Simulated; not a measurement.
# K3LuSi2O7: further runs on the relaxed cell

Aim: for K3LuSi2O7, repeat the electronic structure at other levels of theory.

Program: an electronic-structure code. Level of theory: DFT PBEsol, scalar-relativistic, plane waves, PAW. These are calculated values, not measurements.

2 further runs of the same task are left out: 2 set aside as unsound or not needed. Runs told in other sessions of the task aren't counted.

**1. The system as given**

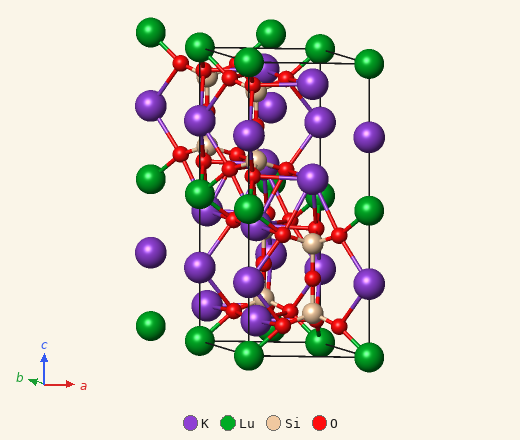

Start, viewed slightly off an axis; potassium purple, lutetium green, silicon light orange, oxygen red. 1×2×1 cells are drawn. Atoms on the faces are drawn again on the opposite ones.

Coordinates:

```
CELL_PARAMETERS angstrom
5.71505 0.00000 0.00000
-2.85753 4.94938 0.00000
0.00000 0.00000 13.99744
ATOMIC_POSITIONS crystal
K 0.00000 0.00000 0.25000
K 0.00000 0.00000 0.75000
K 0.33333 0.66667 0.08784
K 0.66667 0.33333 0.58784
K 0.33333 0.66667 0.41216
K 0.66667 0.33333 0.91216
Lu 0.00000 0.00000 0.00000
Lu 0.00000 0.00000 0.50000
Si 0.66667 0.33333 0.13161
Si 0.33333 0.66667 0.63161
Si 0.66667 0.33333 0.36839
Si 0.33333 0.66667 0.86839
O 0.35436 0.17718 0.09499
O 0.17718 0.35436 0.59499
O 0.82282 0.17718 0.09499
O 0.64564 0.82282 0.59499
O 0.82282 0.64564 0.09499
O 0.17718 0.82282 0.59499
O 0.82282 0.64564 0.40501
O 0.64564 0.82282 0.90501
O 0.82282 0.17718 0.40501
O 0.17718 0.35436 0.90501
O 0.35436 0.17718 0.40501
O 0.17718 0.82282 0.90501
O 0.66667 0.33333 0.25000
O 0.33333 0.66667 0.75000
```

This cell was relaxed beforehand with the same method: volume 15.23 Å³/atom, gap on the mesh 3.72 eV.

**2. Level of theory: r2SCAN**

File input.yaml:

```yaml
crystal:
  lattice:
    - [5.7150509705, 0.0, 0.0]
    - [-2.8575254852, 4.9493793243, 0.0]
    - [0.0, 0.0, 13.9974413168]
  atoms:
    - { symbol: K, position: [0.0, 0.0, 0.25] }
    - { symbol: K, position: [0.0, 0.0, 0.75] }
    - { symbol: K, position: [0.3333333333, 0.6666666667, 0.0878377793] }
    - { symbol: K, position: [0.6666666667, 0.3333333333, 0.5878377793] }
    - { symbol: K, position: [0.3333333333, 0.6666666667, 0.4121622207] }
    - { symbol: K, position: [0.6666666667, 0.3333333333, 0.9121622207] }
    - { symbol: Lu, position: [0.0, 0.0, 0.0] }
    - { symbol: Lu, position: [0.0, 0.0, 0.5] }
    - { symbol: Si, position: [0.6666666667, 0.3333333333, 0.1316143944] }
    - { symbol: Si, position: [0.3333333333, 0.6666666667, 0.6316143944] }
    - { symbol: Si, position: [0.6666666667, 0.3333333333, 0.3683856056] }
    - { symbol: Si, position: [0.3333333333, 0.6666666667, 0.8683856056] }
    - { symbol: O, position: [0.3543605206, 0.1771802603, 0.0949905889] }
    - { symbol: O, position: [0.1771802603, 0.3543605206, 0.5949905889] }
    - { symbol: O, position: [0.8228197397, 0.1771802603, 0.0949905889] }
    - { symbol: O, position: [0.6456394794, 0.8228197397, 0.5949905889] }
    - { symbol: O, position: [0.8228197397, 0.6456394794, 0.0949905889] }
    - { symbol: O, position: [0.1771802603, 0.8228197397, 0.5949905889] }
    - { symbol: O, position: [0.8228197397, 0.6456394794, 0.4050094111] }
    - { symbol: O, position: [0.6456394794, 0.8228197397, 0.9050094111] }
    - { symbol: O, position: [0.8228197397, 0.1771802603, 0.4050094111] }
    - { symbol: O, position: [0.1771802603, 0.3543605206, 0.9050094111] }
    - { symbol: O, position: [0.3543605206, 0.1771802603, 0.4050094111] }
    - { symbol: O, position: [0.1771802603, 0.8228197397, 0.9050094111] }
    - { symbol: O, position: [0.6666666667, 0.3333333333, 0.25] }
    - { symbol: O, position: [0.3333333333, 0.6666666667, 0.75] }
basis:
  ecutwfc: 500
kpoints:
  mp_grid: { grid: [6, 6, 2] }
  band_path:
    path:
      - [[0.0, 0.0, 0.0], [0.5, 0.0, 0.0], [0.33333333, 0.33333333, 0.0], [0.0, 0.0, 0.0], [0.0, 0.0, 0.5], [0.5, 0.0, 0.5], [0.33333333, 0.33333333, 0.5], [0.0, 0.0, 0.5]]
      - [[0.5, 0.0, 0.5], [0.5, 0.0, 0.0]]
      - [[0.33333333, 0.33333333, 0.5], [0.33333333, 0.33333333, 0.0]]
    npoints: 10
hamiltonian:
  xc: r2scan
scf:
  occupations: { method: gaussian, width: 0.02 }
  n_extra_bands: 65
output:
  forces: true
  stress: true
  eigenvalues: true
  populations: true
  dos: { projected: true, de: 0.02, nscf_kmesh: { grid: [9, 9, 3] } }
  bader: false
  write_density: true
  write_potential: true
  elf: true
  volumetric_format: npy
```

Command:

```
$ dft run input.yaml --threads 8 --pin off --max-ram 22528MiB --backend cpu --events-out ev --progress --plain --runs-dir out
```

What it wrote:

```text
Warning: RAYON_NUM_THREADS=8 ignored (pool sized by the plan → 8); use --threads N
Lu: projections on atomic orbitals take those of the free atom [Kr 4d10] 4f14 5s2 5p6 5d1 6s2, of charge +0.00 (hamiltonian.pseudopotentials.projection_atoms); the dataset's partial waves leave at most 5.1e-5 of an orbital's norm unspanned inside its sphere
scf.n_extra_bands = 65 over 102 filled bands (N_el = 204.0): the run solves 167 bands
Engine: dft, aarch64-unknown-linux-gnu
Pseudopotentials: kind: paw
Pseudopotential: K, paw, valence charge 9, recommended cutoff 500 eV (meta_gga), K.paw
Pseudopotential: Lu, paw, valence charge 25, recommended cutoff 500 eV (meta_gga), Lu.paw
Pseudopotential: Si, paw, valence charge 4, recommended cutoff 500 eV (meta_gga), Si.paw
Pseudopotential: O, paw, valence charge 6, recommended cutoff 500 eV (meta_gga), O.paw
Functional definition: r2SCAN
  parameter k0 = 0.174
  parameter k1 = 0.065
  parameter a1 = 4.9479
  exchange = r2scan_x(k0 = k0, k1 = k1, a1 = a1)
  correlation = r2scan_c
Crystal: 26 atoms, lattice volume = 395.931 Å³
Basis set: ecut = 500 eV, 10095 PW (Γ), exchange–correlation on 180×180×432 points (64 copies of the dense FFT grid, shifted against one another)
Bands: 167, of which v1, the nominal top of the filled ones, is band 102 counted from 1 (101 counted from 0)
Symmetry: 24 space group operations
Space group: P63/mmc (ITA 194), of the structure as read, at distance tolerance 7.3e-5 Å
k-points: 14 of 72
Non-local potential: K, projectors of the file, l = 0: 3, l = 1: 2, l = 2: 2
Non-local potential: Lu, projectors of the file, l = 0: 3, l = 1: 2, l = 2: 2, l = 3: 3
Non-local potential: Si, projectors of the file, l = 0: 2, l = 1: 2, l = 2: 2
Non-local potential: O, projectors of the file, l = 0: 2, l = 1: 2, l = 2: 1
PAW form: soft (Blöchl's): semilocal exchange-correlation on the pseudo side does not see the compensation charge
PAW frozen core: K, regenerated for the run's functional (the file was generated under x = pbe(κ = 0.804, μ = 0.2195149727645171), c = pbe(β = 0.06672455060314922))
PAW frozen core: Lu, regenerated for the run's functional (the file was generated under x = pbe(κ = 0.804, μ = 0.2195149727645171), c = pbe(β = 0.06672455060314922))
PAW frozen core: Si, regenerated for the run's functional (the file was generated under x = pbe(κ = 0.804, μ = 0.2195149727645171), c = pbe(β = 0.06672455060314922))
PAW frozen core: O, regenerated for the run's functional (the file was generated under x = pbe(κ = 0.804, μ = 0.2195149727645171), c = pbe(β = 0.06672455060314922))
PAW one-centre angular grid: K, 302 points (default); XC on 160 Gauss nodes
PAW one-centre angular grid: Lu, 974 points (default); XC on 160 Gauss nodes
PAW one-centre angular grid: Si, 302 points (default); XC on 160 Gauss nodes
PAW one-centre angular grid: O, 302 points (default); XC on 160 Gauss nodes
Initial density: superposition of atomic densities (neutral atoms: chi_scale 0, normalization atom), corrected by the library's trained network
Initial wavefunctions: pseudopotential atomic-orbital guess
Functional: x = r2scan, c = r2scan; τ floored in thin density (d = 2e-4 eV/Å³)
SCF iter   1: F=—  HF=-49298.070091 eV  |F-HF|=—  |Δ(HF+E_count)|=         —  Δρ=7.62e-3  dr2=2.30e-1  dr2_τ=1.38e0  ethr=1.77e-3  ⟨swp⟩=5.9  Hψ=10780  notcnv=0  defer=467
preconditioner: auto → Resta (q_TF=auto, 2.443 Å⁻¹)  ε∞=2.9  [insulator: Δε(μ)=4.393 eV  Ē_g=18.570 eV  σ=0.020 eV  W_gap=1.00  n_scr=94 (ndim 8)  ℏωp=25.6 eV  f_vac=0.122  D(μ)=0.00/eV (n_scr^D=0)  ε∞_Penn≈2.9]
SCF iter   2: F=—  HF=-49298.654206 eV  |F-HF|=—  |Δ(HF+E_count)|=   5.84e-1  Δρ=4.77e-3  dr2=5.50e-2  dr2_τ=1.06e-2  ethr=1.13e-4  ⟨swp⟩=2.7  Hψ=4240  notcnv=0  defer=829
SCF iter   3: F=—  HF=-49298.631351 eV  |F-HF|=—  |Δ(HF+E_count)|=   2.29e-2  Δρ=3.00e-3  dr2=2.07e-2  dr2_τ=1.75e-3  ethr=2.70e-5  ⟨swp⟩=2.1  Hψ=3437  notcnv=0  defer=829
SCF iter   4: F=—  HF=-49298.628269 eV  |F-HF|=—  |Δ(HF+E_count)|=   3.08e-3  Δρ=9.74e-4  dr2=3.94e-3  dr2_τ=3.20e-4  ethr=1.02e-5  ⟨swp⟩=2.3  Hψ=3192  notcnv=0  defer=829
SCF iter   5: F=—  HF=-49298.627729 eV  |F-HF|=—  |Δ(HF+E_count)|=   5.40e-4  Δρ=2.15e-4  dr2=1.74e-4  dr2_τ=2.35e-5  ethr=1.93e-6  ⟨swp⟩=2.0  Hψ=2711  notcnv=0  defer=829
SCF iter   6: F=—  HF=-49298.627827 eV  |F-HF|=—  |Δ(HF+E_count)|=   9.87e-5  Δρ=7.72e-5  dr2=3.97e-5  dr2_τ=2.49e-6  ethr=8.54e-8  ⟨swp⟩=2.0  Hψ=2729  notcnv=0  defer=829
SCF iter   7: F=—  HF=-49298.627869 eV  |F-HF|=—  |Δ(HF+E_count)|=   4.21e-5  Δρ=3.00e-5  dr2=5.36e-6  dr2_τ=3.57e-7  ethr=1.94e-8  ⟨swp⟩=2.0  Hψ=2729  notcnv=0  defer=829
SCF iter   8: F=—  HF=-49298.627874 eV  |F-HF|=—  |Δ(HF+E_count)|=   4.97e-6  Δρ=1.68e-5  dr2=1.18e-6  dr2_τ=8.65e-8  ethr=2.63e-9  ⟨swp⟩=2.0  Hψ=2741  notcnv=0  defer=829
SCF iter   9: F=-49298.627875 eV  HF=-49298.627875 eV  |F-HF|=8.13e-8  |Δ(HF+E_count)|=   4.35e-7  Δρ=3.44e-6  dr2=5.81e-8  dr2_τ=2.76e-9  ethr=4.90e-11  ⟨swp⟩=15.7  Hψ=20677  notcnv=0
SCF 1 converged in 9 iterations: F = -49298.627875 eV  dr2 = 5.81e-8
NSCF: frozen V_eff on 93 k-points
NSCF: frozen V_eff on 24 k-points
SCF converged after 9 iterations
Free energy (F): -49298.627875 eV
Harris-Foulkes:  -49298.627875 eV  (|F-HF|=8.13e-8)
Internal energy: -49298.627875 eV  (E = F + TS)
E sigma→0 (E₀):  -49298.627875 eV
Fermi energy:    7.409828 eV
--- Per-component energies (eV) ---
  E_band       = -967.148522
  E_kinetic    = 5055.203928
  E_local      = -27681.240749  (includes V_loc(G=0)·N_el)
  E_nonlocal   = 1973.321372
  E_hartree    = 11429.096721
  E_xc         = -2489.350243
  E_vxc        = -3418.075279  (∫ρ·V_xc dr)
  E_paw        = -23819.643034  (= ΣΔE_a)
  E_vpaw       = 38.341527  (= ΣTr[D̂ρ^β])
  E_aug_tail   = 0.014815  (compensation charges beyond the density's cutoff)
  E_vtau       = 207.089527  (kinetic-family band-sum trace: ∫τ·v_τ [+ j·A + Jᵃ·Aᵃ] dr)
  E_ewald      = -13765.455715
  E_core_change = -0.574969  (= ΣΔE_core)
  E_smearing   = -0.000000  (= −TS)
  E_closure    = -0.000000  (closes the sum)
  Σ components = -49298.627875   (vs F -49298.627875, Δ=0.00e0)
--- Forces (eV/Å), atoms counted from 1 ---
  atom   1  K      0.00000000     0.00000000    -0.00000000
  atom   2  K     -0.00000000     0.00000000     0.00000000
  atom   3  K     -0.00000000     0.00000000     0.05174482
  atom   4  K      0.00000000    -0.00000000     0.05174482
  atom   5  K     -0.00000000     0.00000000    -0.05174482
  atom   6  K      0.00000000    -0.00000000    -0.05174482
  atom   7  Lu     0.00000000     0.00000000     0.00000000
  atom   8  Lu     0.00000000     0.00000000     0.00000000
  atom   9  Si    -0.00000000     0.00000000    -0.02551270
  atom  10  Si     0.00000000     0.00000000    -0.02551270
  atom  11  Si    -0.00000000     0.00000000     0.02551270
  atom  12  Si     0.00000000     0.00000000     0.02551270
  atom  13  O      0.33261896     0.19203765     0.13016694
  atom  14  O      0.00000000     0.38407530     0.13016694
  atom  15  O     -0.33261896     0.19203765     0.13016694
  atom  16  O     -0.33261896    -0.19203765     0.13016694
  atom  17  O     -0.00000000    -0.38407530     0.13016694
  atom  18  O      0.33261896    -0.19203765     0.13016694
  atom  19  O     -0.00000000    -0.38407530    -0.13016694
  atom  20  O     -0.33261896    -0.19203765    -0.13016694
  atom  21  O     -0.33261896     0.19203765    -0.13016694
  atom  22  O      0.00000000     0.38407530    -0.13016694
  atom  23  O      0.33261896     0.19203765    -0.13016694
  atom  24  O      0.33261896    -0.19203765    -0.13016694
  atom  25  O      0.00000000     0.00000000     0.00000000
  atom  26  O     -0.00000000    -0.00000000    -0.00000000
  max |Σ_I F_I| component: 1.11e-16 eV/Å
--- Stress (GPa, compression-positive) ---
       -0.386039       0.000000       0.000000
        0.000000      -0.386039      -0.000000
        0.000000      -0.000000      -0.111352
  P = ⅓ Tr σ = -0.2945 GPa (-2.945 kbar)
--- Band table (eV; the first three rows and the last of 14) ---
  k-point 0: bands = ["-49.0296", "-49.0296", "-23.9267", "-23.9245", "-23.9102", "-23.9080", "-23.7236", "-23.7229", "-19.3225", "-19.3198", "-19.3103", "-19.3103", "-19.3103", "-19.3103", "-14.5483", "-14.4948", "-13.4215", "-13.0872", "-12.9477", "-12.6542", "-12.2366", "-12.2366", "-12.2187", "-12.2187", "-11.9796", "-11.9796", "-11.9605", "-11.9605", "-6.8791", "-6.8787", "-6.7834", "-6.7576", "-6.7424", "-6.7424", "-6.7123", "-6.7123", "-6.6659", "-6.6659", "-6.6459", "-6.6459", "-6.5092", "-6.5092", "-6.4984", "-6.4984", "-6.4001", "-6.3877", "-2.6575", "-2.4005", "-0.6261", "0.2238", "0.3646", "0.9222", "0.9397", "0.9397", "1.3106", "1.3106", "1.4172", "1.4172", "1.9903", "1.9903", "2.4019", "2.7074", "2.7074", "2.9101", "2.9468", "2.9468", "2.9812", "3.0372", "3.0372", "3.2218", "3.2218", "3.4099", "3.4099", "3.4460", "3.4538", "3.4538", "3.8642", "3.8642", "3.8684", "3.8688", "3.9676", "3.9684", "4.0087", "4.0087", "4.2540", "4.3319", "4.3319", "4.5150", "4.5545", "4.5545", "4.6681", "4.6681", "4.7620", "4.7620", "4.8940", "4.8940", "5.0706", "5.0706", "5.1719", "5.1781", "5.2987", "5.3058", "9.5139", "10.2130", "12.0901", "12.0901", "12.2020", "12.3081", "12.3584", "12.3584", "12.6253", "12.9490", "12.9490", "13.0604", "13.0604", "13.2609", "13.6282", "13.7456", "13.7456", "13.8131", "13.8131", "14.0566", "14.4963", "14.4963", "14.8938", "14.8938", "15.1739", "15.2552", "15.2552", "15.4264", "15.4924", "15.4924", "15.7254", "15.7562", "16.2701", "16.5881", "16.7957", "16.7957", "16.8748", "16.8748", "16.9069", "16.9069", "16.9250", "17.1944", "17.1944", "17.2276", "17.2276", "17.3608", "17.3608", "17.4665", "17.5147", "17.7192", "17.9656", "17.9656", "18.0685", "18.0685", "18.1812", "18.1812", "18.5247", "18.5549", "18.7289", "18.7289", "19.0076", "19.1326", "19.1326", "19.3188", "19.3188"]
[... 3 lines left out ...]
--- Löwdin populations: 26 sites ---
  site symbol       q [e]
     0      K      8.1149
     1      K      8.1149
     2      K      8.1079
     3      K      8.1079
     4      K      8.1079
     5      K      8.1079
     6     Lu     23.9698
     7     Lu     23.9698
     8     Si      2.3729
     9     Si      2.3729
    10     Si      2.3729
    11     Si      2.3729
    12      O      6.8936
    13      O      6.8936
    14      O      6.8936
    15      O      6.8936
    16      O      6.8936
    17      O      6.8936
    18      O      6.8936
    19      O      6.8936
    20      O      6.8936
    21      O      6.8936
    22      O      6.8936
    23      O      6.8936
    24      O      6.8634
    25      O      6.8634
  spilling = 0.007141 (of n_electrons = 204.000000)
```

It took 2.3 min on 8 threads of Arm Neoverse V1, shared host; peak memory 6.3 GiB.

Per atom:

```tsv
atom	Löwdin electrons
K1	8.11
K2	8.11
K3	8.11
K4	8.11
K5	8.11
K6	8.11
Lu7	23.97
Lu8	23.97
Si9	2.37
Si10	2.37
Si11	2.37
Si12	2.37
O13	6.89
O14	6.89
O15	6.89
O16	6.89
O17	6.89
O18	6.89
O19	6.89
O20	6.89
O21	6.89
O22	6.89
O23	6.89
O24	6.89
O25	6.86
O26	6.86
```

The Löwdin counts miss 1.46 of the 204 electrons, which the atomic orbitals do not span, so they are no charges.

bands.tsv at the labelled points (eV, zero at the valence-band top; the bands nearest the gap):

```tsv
point	band 99	band 100	band 101	band 102	band 103	band 104	band 105	band 106
Γ	-0.13	-0.13	-0.01	0.00	4.21	4.91	6.78	6.78
M	-0.35	-0.32	-0.30	-0.18	5.45	5.46	6.85	7.00
K	-0.54	-0.32	-0.32	-0.27	5.51	5.51	7.16	7.16
Γ	-0.13	-0.13	-0.01	0.00	4.21	4.91	6.78	6.78
A	-0.13	-0.13	0.00	0.00	4.52	4.52	6.90	6.90
L	-0.36	-0.36	-0.23	-0.23	5.46	5.46	6.92	6.92
H	-0.42	-0.42	-0.32	-0.32	5.51	5.51	7.12	7.12
A	-0.13	-0.13	0.00	0.00	4.52	4.52	6.90	6.90
L	-0.36	-0.36	-0.23	-0.23	5.46	5.46	6.92	6.92
M	-0.35	-0.32	-0.30	-0.18	5.45	5.46	6.85	7.00
H	-0.42	-0.42	-0.32	-0.32	5.51	5.51	7.12	7.12
K	-0.54	-0.32	-0.32	-0.27	5.51	5.51	7.16	7.16
```

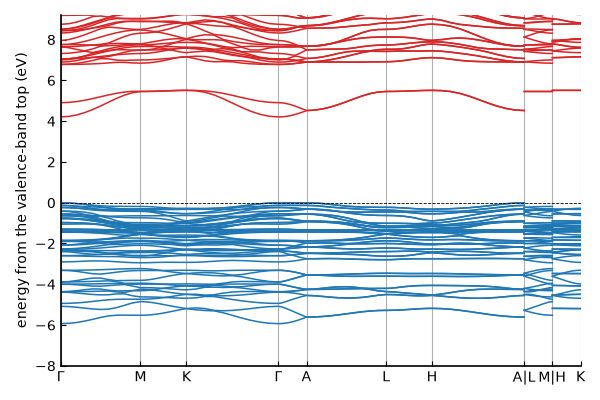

Bands along the path; filled bands blue, empty bands red. Deeper bands lie below the window drawn.

Counts of states by energy window (eV from the valence-band top), total and by projection:

```csv
from,to,total,K 4s,Lu 5d,Lu 4f,Si 3p,O 2p
-7,-6,0.00,0.00,0.00,0.00,0.00,0.00
-6,-5,3.95,0.01,0.16,0.02,0.09,2.71
-5,-4,11.67,0.02,0.41,0.10,1.47,8.76
-4,-3,8.38,0.01,0.26,0.29,0.89,6.43
-3,-2,19.75,0.33,0.88,1.02,0.41,16.31
-2,-1,40.57,0.07,0.57,21.24,0.35,17.61
-1,0,23.62,0.03,0.17,5.30,0.13,17.53
0,1,0.07,0.00,0.00,0.00,0.00,0.07
1,2,0.00,0.00,0.00,0.00,0.00,0.00
2,3,0.00,0.00,0.00,0.00,0.00,0.00
3,4,0.00,0.00,0.00,0.00,0.00,0.00
4,5,0.93,0.64,0.01,0.00,0.02,0.04
5,6,3.07,1.92,0.04,0.00,0.09,0.20
6,7,2.89,0.63,0.69,0.00,0.24,0.12
7,8,15.80,1.11,7.21,0.00,1.20,1.06
8,9,11.36,1.35,1.59,0.00,0.89,0.69
9,10,15.87,0.95,1.04,0.00,2.67,0.95
```

Below -7 eV lie 96 or so more states.

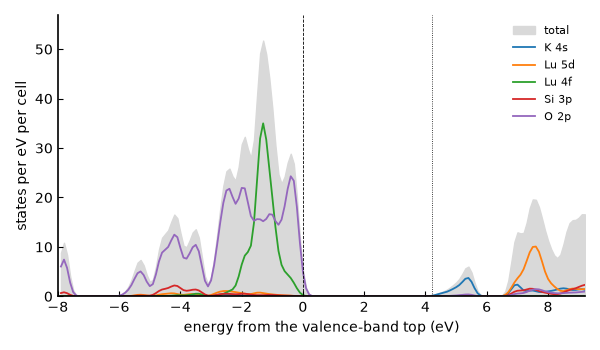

Total and projected density of states, smoothed over about 0.40 eV. The dotted line marks the lowest empty level found on the path.

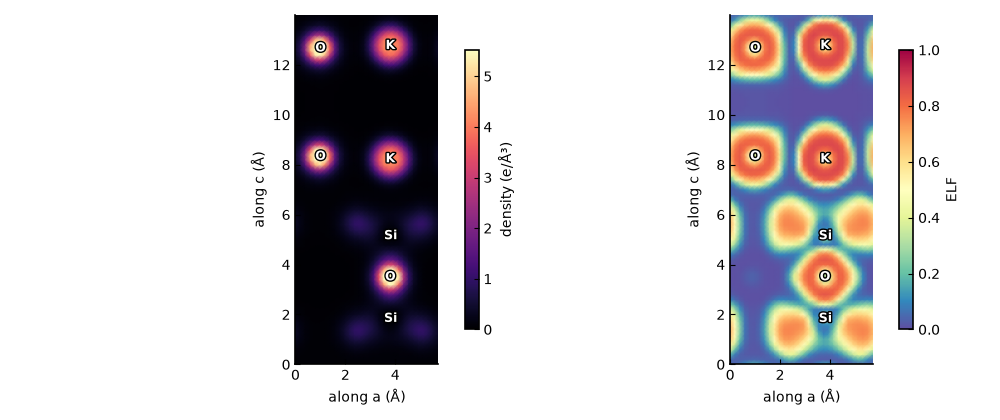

Density (left) and ELF (right) in a lattice plane of the grid's cell (edges 5.72 and 14.00 Å, at 0.333 of the third edge), which holds K and Si and O. Only atoms in the plane are labelled; the density scale stops at 5.52 e/Å³. Both are smooth fields of the valence electrons: close to the nuclei they are not physical.

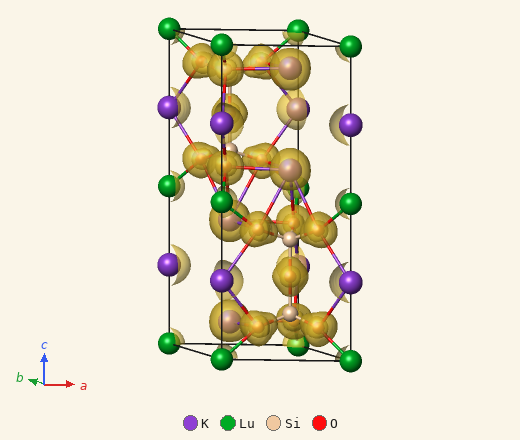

Surface of ELF = 0.79, drawn in one cell.

The highest ELF values outside the cores: 0.85 in the shell around O, 0.6 Å from O.

[end of part 1 of 2]
